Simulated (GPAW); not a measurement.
# Bands by layer and vacuum level of monolayer PtTeSe, part 2 of 5

Aim: the bands that angle-resolved photoemission would see on monolayer PtTeSe, and the vacuum level. Spin–orbit coupling is left out of the bands unless a step names it.

GPAW 26.7.0; DFT, LDA, PAW datasets of GPAW, plane waves, scalar-relativistic.

So far: The structure; The crystal that the slab is cut from.

## Step 3: Relaxing the atoms

System of this step: TePtSe. The cell holds 3 atoms: 1 Te, 1 Pt and 1 Se. Cell: a = 3.908 Å, b = 3.908 Å, c = 17.659 Å, α = 90.0°, β = 90.0°, γ = 120.0°. It derives from TePtSe. How the cell was made: sheets cut from a layered crystal; 1 sheet. Regions: L1, 1 atom (1 Te); L2, 1 atom (1 Pt); L3, 1 atom (1 Se). Vacuum lies along c.

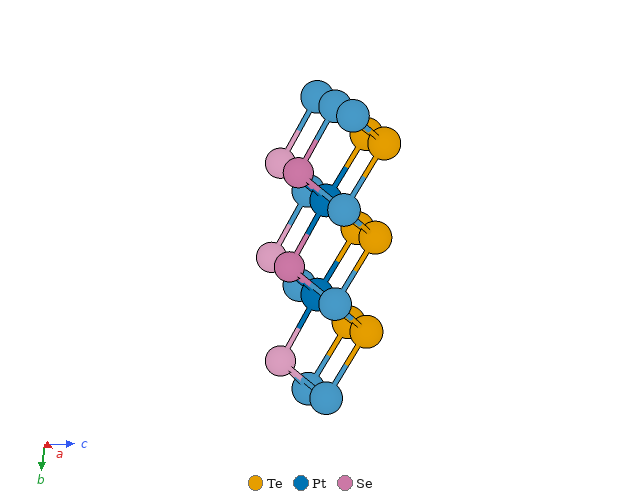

The cell of this step (tellurium orange, platinum blue, selenium pink). 1×2×1 cells are drawn. Some periodic images of atoms are drawn too.

The cut or typed positions aren't at rest, and spectra shift with geometry, so the relaxation comes first. A dipole correction cancels the field between unlike faces.

run.py reads:

```python
import json
import numpy as np
from ase import Atoms
from ase.parallel import paropen
from gpaw import GPAW, PW, FermiDirac, Mixer, MixerDif, setup_paths
from ase.constraints import FixAtoms
from ase.optimize import BFGS

atoms = Atoms(['Te', 'Pt', 'Se'],
              cell=[[3.907667, 0.0, 0.0], [-1.953834, 3.384139, 0.0], [0.0, 0.0, 17.659005]],
              scaled_positions=[[0.0, 0.0, 0.575288], [0.333333, 0.666667, 0.49659], [0.666667, 0.333333, 0.424712]],
              pbc=(True, True, False))
params = dict(mode=PW(420),
              xc='LDA',
              kpts={'size': (12, 12, 1), 'gamma': True},
              occupations=FermiDirac(0.05),
              nbands=-8,
              maxiter=200,
              txt='gs.txt',
              mixer=Mixer(0.05, 8, 80),
              poissonsolver={'dipolelayer': 'xy'})
atoms.calc = calc = GPAW(**params)
opt = BFGS(atoms, trajectory='relax.traj', logfile='relax.log')
done = opt.run(fmax=0.03, steps=45)
atoms.get_potential_energy()
ef = calc.get_fermi_level()
nk, ns = len(calc.get_ibz_k_points()), calc.get_number_of_spins()
out = dict(free=atoms.get_potential_energy(force_consistent=True), ef=ef, nel=calc.get_number_of_electrons(), cell=atoms.cell[:], frac=atoms.get_scaled_positions(wrap=False),
           eig=[[calc.get_eigenvalues(k, s) for k in range(nk)] for s in range(ns)], forces=atoms.get_forces(apply_constraint=False), done=bool(done))
out['v'] = calc.get_electrostatic_potential().mean(axis=(0, 1))
with paropen('out.json', 'w') as f:
    json.dump(out, f, default=lambda a: a.tolist())
```

Run with:

```console
$ OMP_NUM_THREADS=1 mpirun -n 4 gpaw python run.py > run.log
```

Numbers of over 12 decimals in the logs are rounded to 6 here.

The log of the run:

```text
__  _  _
 | _ |_)|_||  |
 |__||  | ||/\| - 26.7.0

units:  Angstrom and eV
cores:  4
OpenMP: True

Versions:

Paths:

Git-hashes:

OMP_NUM_THREADS: 1

Environment variables:
  GPAW_CPUPY:          False
  GPAW_DEBUG:          False
  GPAW_MPI_BACKEND:    cgpaw
  GPAW_MPI_OPTIONS:    None
  GPAW_NO_C_EXTENSION: False
  GPAW_NO_GPU_MPI:     False
  GPAW_TRACE:          False
  GPAW_USE_GPUS:       False

Input parameters:
  mode=PW(ecut=420.0),
  kpts=MonkhorstPack(size=(12, 12, 1), gamma=True),
  maxiter=200,
  mixer=Pulay(name='pulay', nmaxold=8, beta=0.05, weight=80, sigma=0.015, g_ss=None),
  nbands=-8,
  occupations=Occupations(name='fermi-dirac', width=0.05, fixmagmom=False),
  poissonsolver=PoissonSolver(dipolelayer='xy'),
  xc=XC(name='LDA')

Diagonalizing LCAO Hamiltonian
Converting LCAO to pw mode

       TePt

             Se

Atoms  # Å, Bohr magnetons
|   | symbol |         x |        y |         z |    initial magnetic moments |
|---|--------|-----------|----------|-----------|-----------------------------|
| 0 |     Te |  0.000000 | 0.000000 | 10.159014 | ( 0.0000,  0.0000,  0.0000) |
| 1 |     Pt | -0.000002 | 2.256094 |  8.769285 | ( 0.0000,  0.0000,  0.0000) |
| 2 |     Se |  1.953835 | 1.128045 |  7.499991 | ( 0.0000,  0.0000,  0.0000) |

Unit cell  # Å
| periodic |         x |        y |         z |   lengths |     angles |
|----------|-----------|----------|-----------|-----------|------------|
|      yes |  3.907667 | 0.000000 |  0.000000 |  3.907667 |  90.000000 |
|      yes | -1.953834 | 3.384139 |  0.000000 |  3.907667 |  90.000000 |
|       no |  0.000000 | 0.000000 | 17.659005 | 17.659005 | 120.000006 |

Number of symmetries: 1
Symmetry operations  # r_c * U_cc + t_c -> r_c
|   | kind |            matrix            |
|---|------|------------------------------|
| 0 |  E   |  1, 0, 0,  0, 1, 0,  0, 0, 1 |

BZ-sampling:
  Number of BZ points: 144
  Number of IBZ points: 74

  Monkhorst-Pack size: [12, 12, 1]
  Monkhorst-Pack shift: [0.041667, 0.041667, 0.0]

K-points  # in reciprocal-cell coordinates
|     |                                coordinates |     weight |
|-----|--------------------------------------------|------------|
|   0 | ( -0.00000000,  -0.00000000,   0.00000000) | 0.00694444 |
|   1 | ( -0.00000000,   0.08333333,   0.00000000) | 0.01388889 |
|   2 | ( -0.00000000,   0.16666667,   0.00000000) | 0.01388889 |
|   3 | ( -0.00000000,   0.25000000,   0.00000000) | 0.01388889 |
|   4 | ( -0.00000000,   0.33333333,   0.00000000) | 0.01388889 |
|   5 | ( -0.00000000,   0.41666667,   0.00000000) | 0.01388889 |
|   6 | ( -0.00000000,   0.50000000,   0.00000000) | 0.00694444 |
|   7 | (  0.08333333,  -0.41666667,   0.00000000) | 0.01388889 |
|   8 | (  0.08333333,  -0.33333333,   0.00000000) | 0.01388889 |
|   9 | (  0.08333333,  -0.25000000,   0.00000000) | 0.01388889 |
| ... |                                            |            |
|  73 | (  0.50000000,   0.50000000,   0.00000000) | 0.00694444 |

Plane wave coefficients: 4643
Cutoff: 420.0 eV

Spin-components: 1 (collinear spins)
Bands:           22
Projectors:      16
Spin-degeneracy: 2
Datatype:        complex128

  Storage: CPU
  Wave functions: 120_940_864 bytes (30_235_216 per core)
  Projectors: 153_924_736 bytes (38_481_184 per core)

Parallelization:
  kpt:    4
  domain: 1
  band:   1

Density:
  Valence electrons: 28.0
  Components: 1
  Grid points: [20 20 84]
  Charge: 0.0  # |e|

Potential:
  Grid points: [20 20 84]

species:
  Te:
    name:    Tellurium
    Z:       52.0
    valence: 6
    core:    46
    charge:  0.0  # [|e|]
    file:    Te.LDA.gz
    compensation charges:
      type: gauss
      rc: 0.36  # [Å]
      lmax: 2
    cutoffs:
      filter: 2.09  # [Å]
      core: 3.17  # [Å]
    projectors
    | kind |    occ | energy [eV] | rcut [Å] |
    |------|--------|-------------|----------|
    |   5s |  2.000 |     -15.337 |    1.180 |
    |   5p |  4.000 |      -6.113 |    1.196 |
    |    s |        |      11.875 |    1.180 |
    |    p |        |      21.098 |    1.196 |
    |    d |        |       0.000 |    1.238 |

    Using partial waves for Te as LCAO basis

  Pt:
    name:    Platinum
    Z:       78.0
    valence: 16
    core:    62
    charge:  0.0  # [|e|]
    file:    Pt.LDA.gz
    compensation charges:
      type: gauss
      rc: 0.41  # [Å]
      lmax: 2
    cutoffs:
      filter: 2.26  # [Å]
      core: 2.26  # [Å]
    projectors
    | kind |    occ | energy [eV] | rcut [Å] |
    |------|--------|-------------|----------|
    |   6s |  1.000 |      -5.930 |    1.307 |
    |   5p |  6.000 |     -56.318 |    1.371 |
    |   6p |  0.000 |      -0.962 |    1.371 |
    |   5d |  9.000 |      -6.387 |    1.307 |
    |    s |        |      21.281 |    1.307 |
    |    d |        |      20.825 |    1.307 |

    Using partial waves for Pt as LCAO basis

  Se:
    name:    Selenium
    Z:       34.0
    valence: 6
    core:    28
    charge:  0.0  # [|e|]
    file:    Se.LDA.gz
    compensation charges:
      type: gauss
      rc: 0.27  # [Å]
      lmax: 2
    cutoffs:
      filter: 1.77  # [Å]
      core: 2.67  # [Å]
    projectors
    | kind |    occ | energy [eV] | rcut [Å] |
    |------|--------|-------------|----------|
    |   4s |  2.000 |     -17.472 |    0.847 |
    |   4p |  4.000 |      -6.656 |    1.005 |
    |    s |        |       9.739 |    0.847 |
    |    p |        |      20.555 |    1.005 |
    |    d |        |       0.000 |    0.847 |

    Using partial waves for Se as LCAO basis

Reference energy: -750751.418653  # eV

eigensolver:
  PPCG
  Converge bands: occupied
  niter=2

density mixing:
  Pulay-Mixer
  Linear mixing parameters: 0.05
  Old densities: 8
  Fourier metric: weight=80, sigma=0.015

occupation numbers:
  Fermi-Dirac:
    width: 0.0500  # eV

<gpaw.new.pw.poisson.DipoleLayerPWPoissonSolver object at 0xb33dbc52660>
xc functional:
  name: None

Initialization done in: 1.726 s

convergence criteria:
- Maximum [total energy] change in last 3 cyles: 0.0005 eV / valence electron
- Maximum integral of absolute [dens]ity change: 0.0001 electrons / valence electron
- Maximum integral of absolute [eigenst]ate change: 4e-08 eV^2 / valence electron
maximum number of iterations: 200

SCF iterations
|iter     |     time |      energy | eigst |  dens |
|---------|----------|-------------|-------|-------|
|iter:   1|       0s |  -17.565569 | +0.17 |       |
|iter:   2|       1s |  -17.273880 | -1.45 | -1.10 |
|iter:   3|       2s |  -16.851533 | -1.49 | -1.16 |
|iter:   4|       3s |  -16.810806 | -2.01 | -1.37 |
[...]
|iter:   8|      33s |  -16.709669c| -7.57c| -4.43c|

Converged in 8 steps
SCF loop duration: 5.626 s (0.703 s/step)
Energy contributions relative to reference atoms: (reference = -750751.418653)

Energy contributions:
  Kinetic:           3.226573
  Coulomb:          -5.346535
  Zero:             -0.552457
  External:          0.000000
  Xc:              -14.037244
  Entropy:          -0.000011
  Spinorbit:         0.000000
  ----------------------------
  Free energy:     -16.709675
  Extrapolated:    -16.709669

dipole moment: (-8.496373, -14.433087, 0.054895)  # |e|*Ang

Fermi level: -1.263
Eigenvalues  # (at kpt = [-0.000, -0.000, 0.000])
| band index |      eig [eV] | occ [0-2] |
|------------|---------------|-----------|
[...]
|        ... |               |           |
[...]
Gap: 0.951 eV
Transition (v -> c):
  (s=0, k=25, n=13, [0.17, 0.08, 0.00]) -> (s=0, k=33, n=14, [0.25, -0.25, 0.00])
Direct/indirect transitions are different
Direct gap: 1.093 eV
Transition at: (s=0, k=33, n=13, [0.25, -0.25, 0.00])
vacuum-level: 3.726  # V
Workfunctions: 4.622, 5.358 eV (top, bottom)

Forces  # eV/Ang
|        x |        y |        z |
|----------|----------|----------|
|  0.00001 | -0.00003 |  0.03751 |  # Te   0
| -0.00001 |  0.00006 | -0.11451 |  # Pt   1
| -0.00000 | -0.00002 |  0.06812 |  # Se   2

Force computation time: 0.066  # s

       TePt

             Se

Atoms  # Å, Bohr magnetons
|   | symbol |         x |        y |         z |    initial magnetic moments |
|---|--------|-----------|----------|-----------|-----------------------------|
| 0 |     Te | -0.000000 | 0.000007 | 10.098400 | ( 0.0000,  0.0000,  0.0000) |
| 1 |     Pt | -0.000000 | 2.256089 |  8.777366 | ( 0.0000,  0.0000,  0.0000) |
| 2 |     Se |  1.953833 | 1.128043 |  7.552278 | ( 0.0000,  0.0000,  0.0000) |

Unit cell  # Å
| periodic |         x |        y |         z |   lengths |     angles |
|----------|-----------|----------|-----------|-----------|------------|
|      yes |  3.907667 | 0.000000 |  0.000000 |  3.907667 |  90.000000 |
|      yes | -1.953834 | 3.384139 |  0.000000 |  3.907667 |  90.000000 |
|       no |  0.000000 | 0.000000 | 17.659005 | 17.659005 | 120.000006 |

Initialization done in: 0.140 s

convergence criteria:
- Maximum [total energy] change in last 3 cyles: 0.0005 eV / valence electron
- Maximum integral of absolute [dens]ity change: 0.0001 electrons / valence electron
- Maximum integral of absolute [eigenst]ate change: 4e-08 eV^2 / valence electron
maximum number of iterations: 200

SCF iterations
|iter     |     time |      energy | eigst |  dens |
|---------|----------|-------------|-------|-------|
|iter:   1|      34s |  -16.711150c| -3.89 |       |
[...]
|iter:   3|      36s |  -16.710122c| -4.86 | -2.93 |
|iter:   4|      36s |  -16.710090c| -6.02 | -3.30 |
|iter:   5|      37s |  -16.710078c| -6.51 | -3.51 |
|iter:   6|      38s |  -16.710075c| -6.89 | -3.86 |
|iter:   7|      39s |  -16.710074c| -7.02 | -4.03c|
|iter:   8|      39s |  -16.710074c| -7.72c| -4.60c|

Converged in 8 steps
SCF loop duration: 5.587 s (0.698 s/step)
Energy contributions relative to reference atoms: (reference = -750751.418653)

Energy contributions:
  Kinetic:           3.106582
  Coulomb:          -5.241217
  Zero:             -0.551250
  External:          0.000000
  Xc:              -14.024183
  Entropy:          -0.000012
  Spinorbit:         0.000000
  ----------------------------
  Free energy:     -16.710080
  Extrapolated:    -16.710074

dipole moment: (-8.497716, -14.432961, 0.054966)  # |e|*Ang

Fermi level: -1.262
Eigenvalues  # (at kpt = [-0.000, -0.000, 0.000])
| band index |      eig [eV] | occ [0-2] |
|------------|---------------|-----------|
[...]
|        ... |               |           |
[...]
Gap: 0.945 eV
Transition (v -> c):
  (s=0, k=25, n=13, [0.17, 0.08, 0.00]) -> (s=0, k=33, n=14, [0.25, -0.25, 0.00])
Direct/indirect transitions are different
Direct gap: 1.088 eV
Transition at: (s=0, k=33, n=13, [0.25, -0.25, 0.00])
vacuum-level: 3.726  # V
Workfunctions: 4.618, 5.359 eV (top, bottom)

Forces  # eV/Ang
|        x |        y |        z |
|----------|----------|----------|
|  0.00000 | -0.00000 | -0.01167 |  # Te   0
| -0.00000 |  0.00001 | -0.02260 |  # Pt   1
| -0.00000 |  0.00000 |  0.03246 |  # Se   2

Force computation time: 0.066  # s

       TePt

             Se

Atoms  # Å, Bohr magnetons
|   | symbol |         x |        y |         z |    initial magnetic moments |
|---|--------|-----------|----------|-----------|-----------------------------|
| 0 |     Te | -0.000000 | 0.000007 | 10.097236 | ( 0.0000,  0.0000,  0.0000) |
| 1 |     Pt | -0.000000 | 2.256090 |  8.776183 | ( 0.0000,  0.0000,  0.0000) |
| 2 |     Se |  1.953833 | 1.128043 |  7.554562 | ( 0.0000,  0.0000,  0.0000) |

Unit cell  # Å
| periodic |         x |        y |         z |   lengths |     angles |
|----------|-----------|----------|-----------|-----------|------------|
|      yes |  3.907667 | 0.000000 |  0.000000 |  3.907667 |  90.000000 |
|      yes | -1.953834 | 3.384139 |  0.000000 |  3.907667 |  90.000000 |
|       no |  0.000000 | 0.000000 | 17.659005 | 17.659005 | 120.000006 |

Initialization done in: 0.140 s

convergence criteria:
- Maximum [total energy] change in last 3 cyles: 0.0005 eV / valence electron
- Maximum integral of absolute [dens]ity change: 0.0001 electrons / valence electron
- Maximum integral of absolute [eigenst]ate change: 4e-08 eV^2 / valence electron
maximum number of iterations: 200

SCF iterations
|iter     |     time |      energy | eigst |  dens |
|---------|----------|-------------|-------|-------|
|iter:   1|      40s |  -16.710257c| -4.69 |       |
|iter:   2|      41s |  -16.710193c| -5.93 | -3.19 |
|iter:   3|      41s |  -16.710171c| -5.99 | -3.42 |
|iter:   4|      42s |  -16.710158c| -6.32 | -3.70 |
|iter:   5|      43s |  -16.710156c| -7.13 | -3.99 |
|iter:   6|      44s |  -16.710155c| -7.74c| -4.19c|

Converged in 6 steps
SCF loop duration: 4.466 s (0.744 s/step)
Energy contributions relative to reference atoms: (reference = -750751.418653)

Energy contributions:
  Kinetic:           3.301311
  Coulomb:          -5.401808
  Zero:             -0.551700
  External:          0.000000
  Xc:              -14.057952
  Entropy:          -0.000013
  Spinorbit:         0.000000
  ----------------------------
  Free energy:     -16.710162
  Extrapolated:    -16.710155

dipole moment: (-8.498176, -14.433825, 0.050530)  # |e|*Ang

Fermi level: -1.258
Eigenvalues  # (at kpt = [-0.000, -0.000, 0.000])
| band index |      eig [eV] | occ [0-2] |
|------------|---------------|-----------|
[...]
|        ... |               |           |
[...]
|         14 |         0.945 |     0.000 |
|         15 |         0.945 |     0.000 |
|         16 |         2.094 |     0.000 |
|         17 |         3.121 |     0.000 |
|         18 |         3.397 |     0.000 |
|         19 |         3.876 |     0.000 |
|         20 |         4.900 |     0.000 |
|         21 |         5.299 |     0.000 |

Gap: 0.940 eV
Transition (v -> c):
  (s=0, k=25, n=13, [0.17, 0.08, 0.00]) -> (s=0, k=33, n=14, [0.25, -0.25, 0.00])
Direct/indirect transitions are different
Direct gap: 1.082 eV
Transition at: (s=0, k=33, n=13, [0.25, -0.25, 0.00])
vacuum-level: 3.723  # V
Workfunctions: 4.610, 5.351 eV (top, bottom)

Forces  # eV/Ang
|        x |        y |       z |
|----------|----------|---------|
|  0.00000 | -0.00000 | 0.00152 |  # Te   0
| -0.00000 | -0.00000 | 0.00499 |  # Pt   1
| -0.00000 | -0.00000 | 0.00248 |  # Se   2

Force computation time: 0.066  # s

timing:  # [seconds]
  Total:  46.092  # ━━━━━━━━━━━━━━━━━━━━━━━━━━━━━━━━━━━━━━━━━━━━━━━━━━━━━━━━━
  Init:    1.525  # ━━
  SCF:    43.190  # ━━━━━━━━━━━━━━━━━━━━━━━━━━━━━━━━━━━━━━━━━━━━━━━━━━━━━╸
  Forces:  0.397  # ╸
  Move:    0.701  # ━

Max RSS: 263.531  # MiB
```

Run time: 47 s. Hardware: 4 MPI ranks of AMD EPYC 9R45, shared host.

Relaxation path:

| step | energy less that of the first step (eV) | largest force (eV/Å) |
| --- | --- | --- |
| 1 | 0.0000 | 0.7366 |
| 2 | -0.0115 | 0.6111 |
| 3 | -0.0382 | 0.1811 |
| 4 | -0.0388 | 0.1145 |
| 5 | -0.0392 | 0.0325 |
| 6 | -0.0393 | 0.0050 |

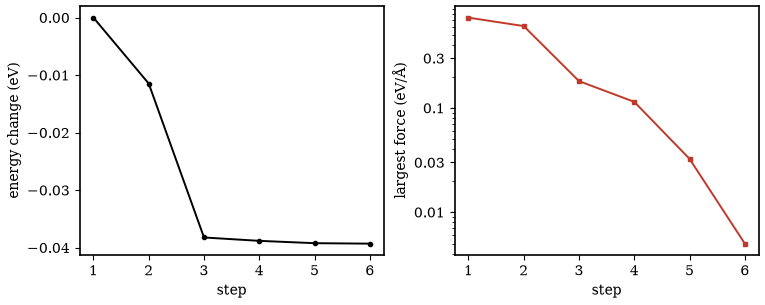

Energy and largest force along the relaxation.

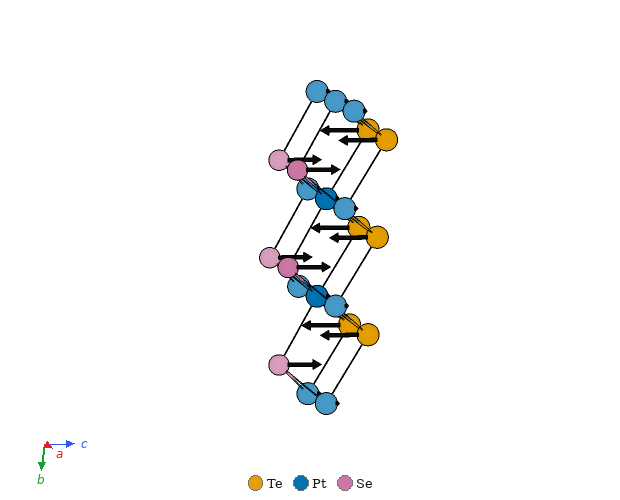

Displacements in the relaxation, exaggerated; the longest in the cell stands for 0.06 Å. 1×2×1 cells are drawn. Some periodic images of atoms are drawn too.

The atoms that moved most (Å):

| atom | dx | dy | dz | length |
| --- | --- | --- | --- | --- |
| Te1 | 0.000 | 0.000 | -0.062 | 0.062 |
| Se3 | 0.000 | 0.000 | 0.055 | 0.055 |
| Pt2 | 0.000 | 0.000 | 0.007 | 0.007 |

The relaxed structure:

```cif
data_structure
_symmetry_space_group_name_H-M 'P 1'
_symmetry_Int_Tables_number 1
_cell_length_a 3.9077
_cell_length_b 3.9077
_cell_length_c 17.6590
_cell_angle_alpha 90.000
_cell_angle_beta 90.000
_cell_angle_gamma 120.000
_cell_volume 233.52
loop_
_atom_site_label
_atom_site_type_symbol
_atom_site_fract_x
_atom_site_fract_y
_atom_site_fract_z
_atom_site_occupancy
Te1 Te 0.00000 0.00000 0.57179 1
Pt2 Pt 0.33333 0.66667 0.49698 1
Se3 Se 0.66667 0.33333 0.42780 1
```

Numbers from this step:

```
free energy                                                         : -16.71 eV
Fermi energy                                                        : -1.258 eV
gap on the k-mesh                                                   : 0.9401 eV
ionisation potential, upper face                                    : 5.100 eV
upper vacuum level less the lowest empty level (Kohn–Sham affinity) : 4.16 eV
ionisation potential, lower face                                    : 5.841 eV
```

The relaxation ends 13 meV an atom lower, with a reported largest force of 0.0050 eV/Å.

(Continued in part 3 of 5.)

[Logs are printed without paths, hosts, clocks, repeated set-up lines and the standing remarks that a program may print on its own settings, such as how far it seeks lower states.]

[Hosts, paths, dates, database ids (printed as entryN), source tags and the programs' standing remarks are cut or masked in the printed files.]

[Maps of the electrostatic potential energy from the unnamed code leave out the sawtooth potential of an applied field or a dipole correction, so their vacuum need not be flat; work functions include it.]
